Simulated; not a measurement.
# Angle-resolved view of monolayer T-HfTe2, part 2 of 3

Aim: the bands that angle-resolved photoemission would see on monolayer T-HfTe2, and the vacuum level. Spin–orbit coupling is left out of the bands unless a step names it.

What experiments report for this system:
- Band energy, lower Te 5p valence band against Fermi level: -0.57 eV (ARPES; single layer grown by MBE on HOPG; 10 K; Measured in the low-temperature CDW state, relative to the Fermi level rather than the valence band top; passing remark). “Observation of possible excitonic charge density waves and metal-insulator transitions in atomically thin semimetals”, 2024, arxiv:2401.13886.

DFT, LDA, plane-wave PAW, default files, scalar-relativistic.

So far. Step 2 (The crystal that the slab is cut from): At this lattice the functional leaves a pressure of -3.7 GPa, which narrows the bands against the functional's own equilibrium. At the Fermi level the DOS is 0.53 states/eV a cell, and on the broadened curves Hf 5d holds 53 % of the total there.

## 3. Relaxation

System of this step: HfTe2. The cell holds 3 atoms: 2 Te and 1 Hf. Its edges and angles: a = 3.992 Å, b = 3.992 Å, c = 18.478 Å, α = 90.0°, β = 90.0°, γ = 120.0°. It derives from HfTe2. How the cell was made: sheets cut from a layered crystal; 1 sheet. Regions: L1, 1 atom (1 Te); L2, 1 atom (1 Hf); L3, 1 atom (1 Te). Vacuum lies along c.

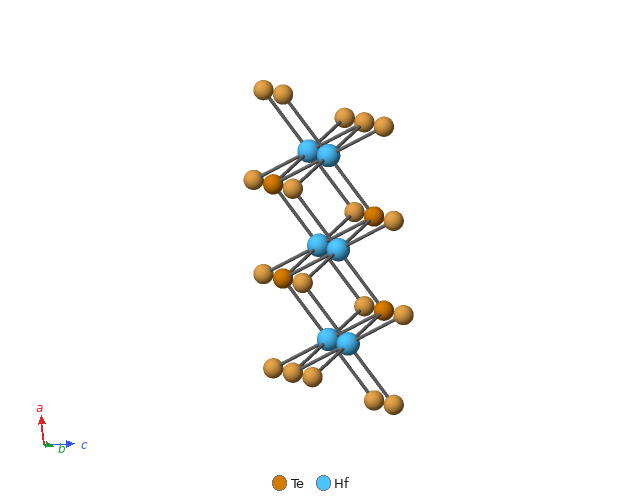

The cell of this step (tellurium orange, hafnium blue). 2×1×1 cells are drawn. Some periodic images of atoms are drawn too.

The cut or typed positions aren't at rest, and spectra shift with geometry, so the relaxation comes first. A dispersion term is on. Its parameters are those fitted for PBE, a rough choice beside LDA, which binds strongly by itself.

input.yaml

```yaml
crystal:
  lattice:
    - [3.992400152, 0.0, 0.0]
    - [-1.996200076, 3.457519954, 0.0]
    - [0.0, 0.0, 18.4782157384]
  atoms:
    - { symbol: Te, position: [0.333333333, 0.666666667, 0.594116656] }
    - { symbol: Hf, position: [0.0, 0.0, 0.5] }
    - { symbol: Te, position: [0.666666667, 0.333333333, 0.405883344] }
kpoints:
  mp_grid: { grid: [12, 12, 1] }
scf:
  occupations: { method: fermi_dirac, width: 0.05 }
  n_extra_bands: 8
hamiltonian:
  xc: lda
  pseudopotentials: { kind: paw }
  dispersion: d3bj
output:
  forces: true
  write_potential: true
  volumetric_format: []
relax:
  f_tol: 0.03
  max_steps: 45
  cell: { fix: [c, alpha, beta] }
```

Command:

```console
$ dft run input.yaml --threads 2 --pin off --max-ram 4096MiB --backend cpu --events-out ev --progress --plain --runs-dir out
```

Numbers of over 12 decimals in the logs are rounded to 6 here.

What it wrote:

```text
Warning: the engine holds no damping parameters fitted to this dispersion correction and functional, so the run takes those fitted to pbe (hamiltonian.dispersion, under Limitations)
[...]
Crystal: 3 atoms, lattice volume = 255.070 Å³
Basis set: ecut = 420 eV, 5041 PW (Γ)
Bands: 37, of which v1, the nominal top of the filled ones, is band 29 counted from 1 (28 counted from 0)
Symmetry: 12 space group operations
[...]
k-points: 19 of 144
[...]
SCF iter   1: F=—  HF=-29134.274511 eV  |F-HF|=—  |Δ(HF+E_count)|=         —  Δρ=2.79e-3  dr2=1.36e-2  ethr=1.77e-3  ⟨swp⟩=8.7  Hψ=3181  notcnv=0  defer=6
[...]
SCF iter   7: F=-29134.271317 eV  HF=-29134.271317 eV  |F-HF|=7.63e-9  |Δ(HF+E_count)|=   1.12e-7  Δρ=3.13e-6  dr2=2.53e-8  ethr=1.72e-10  ⟨swp⟩=7.7  Hψ=4804  notcnv=0
SCF 1 converged in 7 iterations: F = -29134.271317 eV  dr2 = 2.53e-8
[...]
relax step   1: F+E_penalty+E_count = -29134.27131722 eV  Δ(F+E_penalty+E_count) = +0.000e0 eV  max|allowed force component| = 4.654e-1 eV/Å  Δτ_max = 0.0000 Å  P = -1.712 GPa  Ω = 255.070 Å³  fix = [c, alpha, beta]  reactions: c -1.025 GPa  (7 SCF iters, dr2 threshold 1.00e-7 eV, accepted)
Crystal: 3 atoms, lattice volume = 232.835 Å³
Basis set: ecut = 420 eV, 4561 PW (Γ)
[...]
iter 1 solved again at ethr=6.38e-4 eV; its pass at ethr=3.10e-3 eV (dr2=3.70e-1 eV) is discarded
[...]
SCF iter   7: F=-29134.369622 eV  HF=-29134.369622 eV  |F-HF|=9.94e-8  |Δ(HF+E_count)|=   9.99e-7  Δρ=6.97e-6  dr2=1.86e-7  ethr=5.17e-10  ⟨swp⟩=10.6  Hψ=5280  notcnv=0
SCF 2 converged in 7 iterations: F = -29134.369622 eV  dr2 = 1.86e-7
relax step   2: F+E_penalty+E_count = -29134.36962212 eV  Δ(F+E_penalty+E_count) = -9.830e-2 eV  max|allowed force component| = 8.308e-1 eV/Å  Δτ_max = 0.0445 Å  P = +1.121 GPa  Ω = 232.835 Å³  energy of the carried Pulay correction = +1.847e-3 eV  fix = [c, alpha, beta]  reactions: c +1.931 GPa  (7 SCF iters, dr2 threshold 3.00e-7 eV, accepted)
Crystal: 3 atoms, lattice volume = 221.709 Å³
Basis set: ecut = 420 eV, 4345 PW (Γ)
[...]
SCF iter   7: F=-29134.419474 eV  HF=-29134.419474 eV  |F-HF|=2.65e-8  |Δ(HF+E_count)|=   4.61e-8  Δρ=4.11e-6  dr2=2.04e-8  ethr=5.17e-10  ⟨swp⟩=8.2  Hψ=5596  notcnv=0
SCF 3 converged in 7 iterations: F = -29134.419474 eV  dr2 = 2.04e-8
relax step   3: F+E_penalty+E_count = -29134.41947382 eV  Δ(F+E_penalty+E_count) = -4.985e-2 eV  max|allowed force component| = 2.517e-1 eV/Å  Δτ_max = 0.1438 Å  P = -0.092 GPa  Ω = 221.709 Å³  energy of the carried Pulay correction = +2.886e-3 eV  fix = [c, alpha, beta]  reactions: c -0.674 GPa  (7 SCF iters, dr2 threshold 3.00e-7 eV, accepted)
[...]
relax step   4: F+E_penalty+E_count = -29134.43672518 eV  Δ(F+E_penalty+E_count) = -1.725e-2 eV  max|allowed force component| = 2.578e-2 eV/Å  Δτ_max = 0.0512 Å  P = -0.059 GPa  Ω = 229.214 Å³  energy of the carried Pulay correction = +2.176e-3 eV  fix = [c, alpha, beta]  reactions: c -0.071 GPa  (6 SCF iters, dr2 threshold 3.00e-7 eV, accepted)
[...]
relax step   5: F+E_penalty+E_count = -29134.43683715 eV  Δ(F+E_penalty+E_count) = -1.120e-4 eV  max|allowed force component| = 1.944e-3 eV/Å  Δτ_max = 0.0014 Å  P = +0.003 GPa  Ω = 228.891 Å³  energy of the carried Pulay correction = +2.205e-3 eV  fix = [c, alpha, beta]  reactions: c -0.002 GPa  (6 SCF iters, dr2 threshold 6.95e-9 eV, accepted)
[...]
SCF iter   7: F=-29134.434962 eV  HF=-29134.434962 eV  |F-HF|=2.18e-11  |Δ(HF+E_count)|=  7.28e-12  Δρ=4.91e-8  dr2=2.49e-12  ethr=1.00e-12  ⟨swp⟩=8.2  Hψ=3488  notcnv=0
SCF 6 converged in 7 iterations: F = -29134.434962 eV  dr2 = 2.49e-12
relax step   6: F+E_penalty+E_count = -29134.43496178 eV  Δ(F+E_penalty+E_count) = +1.875e-3 eV  max|allowed force component| = 2.194e-3 eV/Å  Δτ_max = 0.0000 Å  P = -0.001 GPa  Ω = 228.891 Å³  fix = [c, alpha, beta]  reactions: c -0.003 GPa  stress off target by 3.72e-4 GPa on what of the cell is left free  SCF on the basis re-selected at this cell (its energy is not comparable with the rows above)  (7 SCF iters)
basis re-selected at this cell: Δ(F+E_penalty+E_count) = +1.875e-3 eV, ΔP = -0.004 GPa vs the last step (what re-selecting the basis moved, of the pressure what is left beyond the Pulay correction that the steps carried, after the strain that the cell walked since its last selection, with what the two solves' SCF thresholds leave and, on support functions, any second-order correction that the steps lacked; it is no m [...]
WARN: The output density's exchange-correlation potential varies sharply where the density is thin. Do not read a vacuum level from v_tot or v_xc, or from such a field of the output density. On a cell that repeats whose density bears no net charge and no dipole along the vacuum's axis use v_es (v_loc + v_h of the components); under efield.dipole_correction with no amplitude use v_es + v_field, which holds any externa [...]
SCF converged after 7 iterations
Free energy (F): -29134.434962 eV
[...]
Internal energy: -29134.428374 eV  (E = F + TS)
E sigma→0 (E₀):  -29134.431668 eV
Entropy (-TS):   -0.006588 eV (-2.196 meV/atom)
Fermi energy:    1.281374 eV
[...]
--- Forces (eV/Å), atoms counted from 1 ---
  atom   1  Te    -0.00000000    -0.00000000     0.00219373
  atom   2  Hf     0.00000000     0.00000000     0.00000000
  atom   3  Te     0.00000000     0.00000000    -0.00219373
  max |Σ_I F_I| component: 2.31e-18 eV/Å
--- Stress (GPa, compression-positive) ---
       -0.000372      -0.000000      -0.000000
       -0.000000      -0.000372       0.000000
       -0.000000       0.000000      -0.003472
  P = ⅓ Tr σ = -0.0014 GPa (-0.014 kbar)
--- Band table (eV; the first three rows and the last of 19) ---
  k-point 0: bands = [... 25 lower, -0.4967, -0.3379, 2.1576, 2.1576, 2.1801, 2.4117, 2.4117, 5.3823, ... 4 higher]
  k-point 1: bands = [... 25 lower, -0.4702, 0.0371, 1.1662, 1.6216, 2.2067, 2.8357, 2.9356, 5.3231, ... 4 higher]
  k-point 2: bands = [... 25 lower, -0.4247, -0.1914, 0.2729, 1.0787, 2.0146, 3.1343, 3.4302, 4.8051, ... 4 higher]
  k-point 18: bands = [... 25 lower, -2.5461, -1.3507, -0.9240, -0.9240, 3.2301, 3.4764, 3.4764, 5.5545, ... 4 higher]
--- Relaxed structure (5 steps of the walk, 5 accepted, 1 SCFs on fresh bases) ---
  F+E_penalty+E_count = -29134.43496178 eV   max|allowed force component| = 2.194e-3 eV/Å   (the final SCF, on the basis selected at the relaxed cell)
  cell:  # Å, volume = 228.8907 Å³
    - [3.781976, 0.0, 0]
    - [-1.890988, 3.275287, 0]
    - [0, 0, 18.4782157384]
  atoms:
    - { symbol: Te, position: [0.333333, 0.666667, 0.596640] }
    - { symbol: Hf, position: [0, 0, 0.500000] }
    - { symbol: Te, position: [0.666667, 0.333333, 0.403360] }
```

Elapsed: 23 s, on 2 threads of Arm Neoverse V2, shared host; peak memory 0.55 GiB.

Step by step:

```csv
step,energy less that of the first step (eV),largest force component (eV/Å),pressure (GPa),volume (Å³)
1,0.0000,0.4654,-1.71,255.07
2,-0.0983,0.8308,1.12,232.83
3,-0.1482,0.2517,-0.09,221.71
4,-0.1654,0.0258,-0.06,229.21
5,-0.1655,0.0019,0.00,228.89
6*,-0.1636,0.0022,0.00,228.89
```

Relaxation steps marked * repeat the geometry before them on a plane-wave basis chosen anew for their cell, so energy and pressure can jump there.

Forces are held to the 12 operations that the run works with; a distortion that breaks them can't arise in this run.

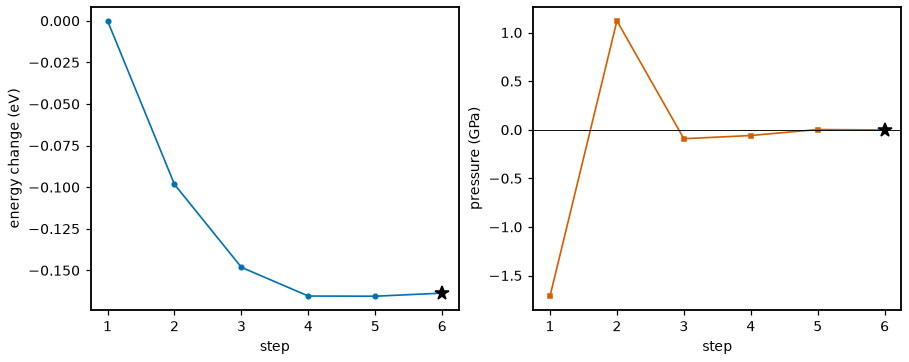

Energy and pressure along the relaxation. Stars mark steps on a basis chosen anew.

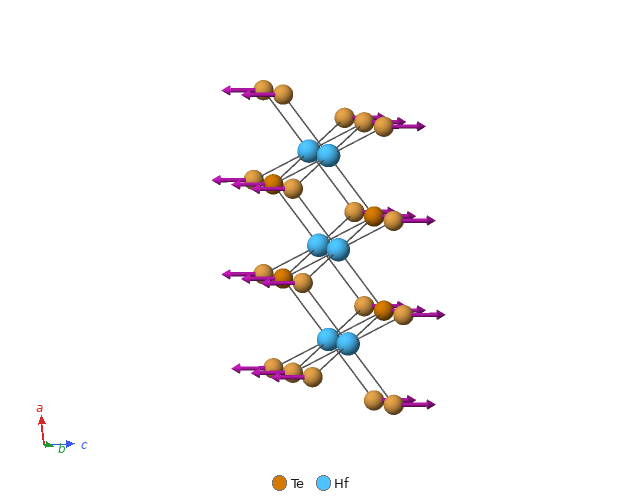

Displacements in the relaxation, exaggerated, measured against the changing cell; the longest in the cell stands for 0.05 Å. 2×1×1 cells are drawn. Some periodic images of atoms are drawn too.

```csv
cell as run,before,after,change
a (Å),3.992,3.782,-5.3 %
b (Å),3.992,3.782,-5.3 %
```

The atoms that moved most (Å, along periodic axes as changes of fractional coordinates times the final cell, across vacuum about the mean position):

```csv
atom,dx,dy,dz,length
Te3,0.000,0.000,-0.047,0.047
Te1,0.000,0.000,0.047,0.047
```

The relaxed structure:

```cif
data_structure
_symmetry_space_group_name_H-M 'P 1'
_symmetry_Int_Tables_number 1
_cell_length_a 3.7820
_cell_length_b 3.7820
_cell_length_c 18.4782
_cell_angle_alpha 90.000
_cell_angle_beta 90.000
_cell_angle_gamma 120.000
_cell_volume 228.89
loop_
_atom_site_label
_atom_site_type_symbol
_atom_site_fract_x
_atom_site_fract_y
_atom_site_fract_z
_atom_site_occupancy
Te1 Te 0.33333 0.66667 0.59664 1
Hf2 Hf 0.00000 0.00000 0.50000 1
Te3 Te 0.66667 0.33333 0.40336 1
```

This step gave:

| Item | Value |
| --- | --- |
| free energy | -29134.4350 eV |
| energy at zero smearing | -29134.4317 eV |
| smearing term TS | 0.006588 eV |
| Fermi energy | 1.281 eV |
| pressure | -0.001405 GPa |
| work function, upper face | 4.957 eV |
| work function, lower face | 4.957 eV |

The relaxation ends with a largest force component of 0.0022 eV/Å.

(Continued in part 3 of 3.)

[Logs are printed without paths, hosts, clocks, repeated set-up lines and the standing remarks that a program may print on its own settings, such as how far it seeks lower states.]

[Hosts, paths, dates, database ids (printed as entryN), source tags and the programs' standing remarks are cut or masked in the printed files.]

[Maps of the electrostatic potential energy from the program leave out the sawtooth potential of an applied field or a dipole correction, so their vacuum need not be flat; work functions include it.]
